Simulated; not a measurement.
# B2H (quartet): from Hartree-Fock to the top rungs at distance B1–H3 = 1.060 Å, 6-31G, part 2 of 2

Gaussian basis; 6-31G, core rule «outside noble gas», up to 2 orbitals frozen. Earlier steps stand in the parts before.

**14. CASSCF and MRCISD+Q, 7 electrons in 9 orbitals**

in.yaml reads:

```yaml
crystal:
  periodic: [false, false, false]
  atoms:
    - {symbol: B, position_ang: [0.000000, 0.000000, 0.153476]}
    - {symbol: B, position_ang: [0.000000, 0.000000, -1.366951]}
    - {symbol: H, position_ang: [0.000000, 0.000000, 1.213476]}
basis:
  gaussian: {orbitals: 6-31G}
magnetization: {spin_polarized: false, initial_magnetization: 3}
correlation: {method: fic_mrcisd_q, electrons: outside_noble_gas, active_space: {window: {electrons: 7, orbitals: 9}, shells: [{species: B, l: s, shell: 2}, {species: B, l: p, shell: 2}, {species: H, l: s, shell: 1}]}}
```

Started as:

```sh
dft run in.yaml --threads 1 --pin off --events-out ev --progress --plain --max-ram 2393MiB
```

The log of the run, cut to the lines that bear on the results:

```text
Functional definition: HF
  name "HF"
  cite "Fock, Z. Phys. 61, 126 (1930) doi:10.1007/BF01340294"
  parent pbe
[...]
436 factors; integrals over basis functions are off by at most 1.4e-7 eV
[...]
mean field -1354.31368940 eV, -49.7701100987 hartree, gradient 2.2e-6 eV, S^2 3.750000; 0 other end points of the search recorded, 0 dependent functions left out
reference -1354.31368940 eV, -49.7701100987 hartree; 7, 4 occupied and 13, 16 virtual orbitals, 436 factors
state -1355.96182570 eV, -49.8306779907 hartree
contracted CI cycle   1: correlation 0.00000000 eV, 0.0000000000 hartree, residual 5.52e0 eV
contracted CI cycle   2: correlation -0.63578850 eV, -0.0233647965 hartree, residual 1.25e0 eV
contracted CI cycle   3: correlation -0.66383465 eV, -0.0243954734 hartree, residual 2.51e-1 eV
contracted CI cycle   4: correlation -0.66507886 eV, -0.0244411974 hartree, residual 5.65e-2 eV
contracted CI cycle   5: correlation -0.66513142 eV, -0.0244431288 hartree, residual 1.33e-2 eV
contracted CI cycle   6: correlation -0.66513427 eV, -0.0244432334 hartree, residual 3.08e-3 eV
contracted CI cycle   7: correlation -0.66513441 eV, -0.0244432386 hartree, residual 7.24e-4 eV
state -1355.96182570 eV, -49.8306779907 hartree; corrected -1356.63740380 eV, -49.8555050278 hartree
Total energy: -1356.63740380 eV, -49.8555050278 hartree
Checks for a lower state left out: starts, orbital_swaps
```

Run time: 5.5 s. Hardware: 1 thread of Intel Xeon at 2.50GHz, shared host; peak memory 0.32 GiB.

From the report: 1,184 determinants; active occupations 1.98, 1.97, 1.00, 0.98, 0.98, 0.03, 0.03, 0.02, 0.01.

**15. CASSCF and NEVPT2, 7 electrons in 9 orbitals**

in.yaml reads:

```yaml
crystal:
  periodic: [false, false, false]
  atoms:
    - {symbol: B, position_ang: [0.000000, 0.000000, 0.153476]}
    - {symbol: B, position_ang: [0.000000, 0.000000, -1.366951]}
    - {symbol: H, position_ang: [0.000000, 0.000000, 1.213476]}
basis:
  gaussian: {orbitals: 6-31G}
magnetization: {spin_polarized: false, initial_magnetization: 3}
correlation: {method: sc_nevpt2, electrons: outside_noble_gas, active_space: {window: {electrons: 7, orbitals: 9}, shells: [{species: B, l: s, shell: 2}, {species: B, l: p, shell: 2}, {species: H, l: s, shell: 1}]}}
```

Launched as before.

The log of the run:

```text
Functional definition: HF
  name "HF"
  cite "Fock, Z. Phys. 61, 126 (1930) doi:10.1007/BF01340294"
  parent pbe
  exchange = exact_x
  correlation = 0
436 factors; integrals over basis functions are off by at most 1.4e-7 eV
mean field evaluation 1: about -1352.8875 eV, gradient 9.9e0 eV
mean field evaluation 2: about -1352.8943 eV, gradient 9.9e0 eV
mean field evaluation 4: about -1354.2748 eV, gradient 1.2e0 eV
mean field evaluation 8: about -1354.3137 eV, gradient 1.2e-3 eV
mean field -1354.31368940 eV, -49.7701100987 hartree, gradient 2.2e-6 eV, S^2 3.750000; 0 other end points of the search recorded, 0 dependent functions left out
reference -1354.31368940 eV, -49.7701100987 hartree; 7, 4 occupied and 13, 16 virtual orbitals, 436 factors
state -1355.96182570 eV, -49.8306779907 hartree
state -1355.96182570 eV, -49.8306779907 hartree; corrected -1356.42933221 eV, -49.8478585381 hartree
Total energy: -1356.42933221 eV, -49.8478585381 hartree
Checks for a lower state left out: starts, orbital_swaps
```

Wall time 4.1 s (1 thread of Intel Xeon at 2.50GHz, shared host).

From the report: 1,184 determinants; active occupations 1.98, 1.97, 1.00, 0.98, 0.98, 0.03, 0.03, 0.02, 0.01.

**16. Full CI**

in.yaml reads:

```yaml
crystal:
  periodic: [false, false, false]
  atoms:
    - {symbol: B, position_ang: [0.000000, 0.000000, 0.153476]}
    - {symbol: B, position_ang: [0.000000, 0.000000, -1.366951]}
    - {symbol: H, position_ang: [0.000000, 0.000000, 1.213476]}
basis:
  gaussian: {orbitals: 6-31G}
magnetization: {spin_polarized: false, initial_magnetization: 3}
correlation: {method: fci, electrons: outside_noble_gas}
```

The command is unchanged.

The log of the run:

```text
Functional definition: HF
  name "HF"
  cite "Fock, Z. Phys. 61, 126 (1930) doi:10.1007/BF01340294"
  parent pbe
  exchange = exact_x
  correlation = 0
436 factors; integrals over basis functions are off by at most 1.4e-7 eV
mean field evaluation 1: about -1352.8875 eV, gradient 9.9e0 eV
mean field evaluation 2: about -1352.8943 eV, gradient 9.9e0 eV
mean field evaluation 4: about -1354.2748 eV, gradient 1.2e0 eV
mean field evaluation 8: about -1354.3137 eV, gradient 1.2e-3 eV
mean field -1354.31368940 eV, -49.7701100987 hartree, gradient 2.2e-6 eV, S^2 3.750000; 0 other end points of the search recorded, 0 dependent functions left out
mean field evaluation 16: about -1354.2675 eV, gradient 1.6e0 eV
2 core orbitals not correlated: weight in the atoms' cores, before any rotation towards them, 1.000 or more for the frozen orbitals, at most 0.000 for the correlated occupied ones
reference -1354.31368940 eV, -49.7701100987 hartree; 5, 2 occupied and 13, 16 virtual orbitals, 436 factors
state -1356.64232657 eV, -49.8556859364 hartree
Total energy: -1356.64232657 eV, -49.8556859364 hartree
```

Run time: 5.5 s. Hardware: 1 thread of Intel Xeon at 2.50GHz, shared host.

From the report: 331,072 determinants, symmetry A2.

**17. How many determinants matter**

Natural occupations of the FCI state about the gap (report; correlated orbitals 1 to 10): 1.971, 1.958, 0.994, 0.979, 0.979, 0.031, 0.031, 0.023, 0.012, 0.007. The count of effectively unpaired electrons, Σ n²(2 − n)², is 3.02; a single determinant of this spin has 3.

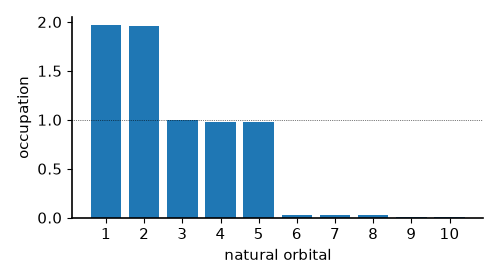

Natural occupations of the FCI state.

**18. The ladder**

The yardstick is full CI for this spin, exact in this basis with these frozen cores. Rows without a time come out of other runs: HF, MP2 and CCSD of CCSD(T), CCSDT of CCSDT(Q), CASSCF and MRCISD of the multireference runs. The times of RCCSD(T), UCCSD(T) include forces.

Differences are taken before rounding.

```
          method  energy from the lowest RHF (meV)  from FCI (meV)    time
             RHF                               0.0         +2328.7        
             UHF                             -36.9         +2291.8        
            RMP2                           -1718.5          +610.1        
            UMP2                           -1727.8          +600.9        
            CISD                           -2203.3          +125.4   1.3 s
           RCCSD                           -2255.8           +72.8        
           UCCSD                           -2256.8           +71.9        
        RCCSD(T)                           -2306.3           +22.3  0.88 s
        UCCSD(T)                           -2306.9           +21.7  0.73 s
         BCCD(T)                           -2305.7           +23.0  0.58 s
          RCCSDT                           -2323.2            +5.4        
          UCCSDT                           -2323.7            +4.9        
          CISDTQ                           -2326.9            +1.8     9 s
       RCCSDT(Q)                           -2327.3            +1.4   4.2 s
       UCCSDT(Q)                           -2327.7            +0.9   2.4 s
         RCCSDTQ                           -2328.5            +0.2    24 s
         UCCSDTQ                           -2329.0            -0.3    18 s
     CASSCF pair                            -338.7         +1989.9        
     MRCISD pair                           -2208.4          +120.3        
   MRCISD+Q pair                           -2316.4           +12.3   1.4 s
  CASSCF valence                           -1648.2          +680.5        
  NEVPT2 valence                           -2115.7          +213.0   4.1 s
  MRCISD valence                           -2313.3           +15.4        
MRCISD+Q valence                           -2323.7            +4.9   5.5 s
             FCI                           -2328.7               0   5.5 s
```

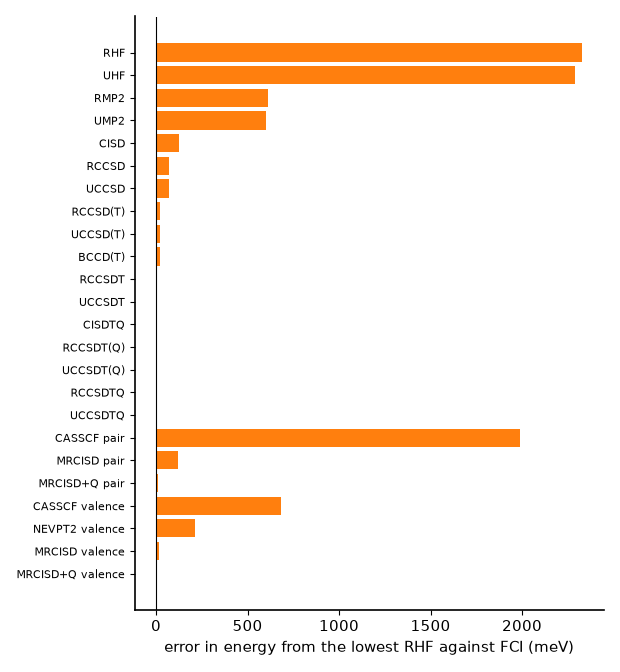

How far each level lands from FCI.

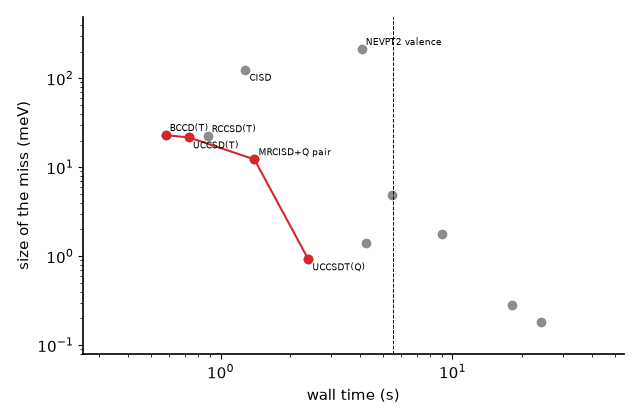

Accuracy for the time spent; red marks the levels that beat every quicker one drawn (of those quicker than the yardstick), and the dashed line is the time of FCI. Only those levels and the largest misses are named. Times are from a shared host.

Not comparable, so not listed: CASSCF and NEVPT2, 5 electrons in 5 orbitals (they don't share determinant, frozen orbitals or solution with the rows shown, or repeat one).

**19. What came out**

This closing draws on all 2 parts.

```
                         quantity                                                                                                                                         value
         FCI below the RHF energy                                                                                                                                    -2.3287 eV
                    RMP2 from FCI                                                                                                                                    +610.1 meV
                    UMP2 from FCI                                                                                                                                    +600.9 meV
                   RCCSD from FCI                                                                                                                                     +72.8 meV
                RCCSD(T) from FCI                                                                                                                                     +22.3 meV
                UCCSD(T) from FCI                                                                                                                                     +21.7 meV
               RCCSDT(Q) from FCI                                                                                                                                      +1.4 meV
               UCCSDT(Q) from FCI                                                                                                                                      +0.9 meV
           MRCISD+Q pair from FCI                                                                                                                                     +12.3 meV
          NEVPT2 valence from FCI                                                                                                                                    +213.0 meV
        MRCISD+Q valence from FCI                                                                                                                                      +4.9 meV
levels within 1 kcal/mol (43 meV)  RCCSD(T), UCCSD(T), BCCD(T), RCCSDT, UCCSDT, CISDTQ, RCCSDT(Q), UCCSDT(Q), RCCSDTQ, UCCSDTQ, MRCISD+Q pair, MRCISD valence, MRCISD+Q valence
                    T1 diagnostic                                                                                                                                         0.021
   effectively unpaired electrons                                                                                                                                          3.02
```

RCCSD(T) lands +22.3 meV from the yardstick (1.0 % of the correlation energy). One determinant dominates. Of the multireference levels listed MRCISD+Q valence comes nearest in total energy (+4.9 meV), which doesn't show that its space is the better one. These misses are within one basis, not against nature; the frozen cores of restricted and unrestricted runs differ, which can shift their rows.

UCCSDT(Q) reaches 0.9 meV from the reference in 2.4 s, where FCI took 5.5 s; the quickest level in the cost chart, BCCD(T), takes 0.58 s and misses by 23.0 meV.
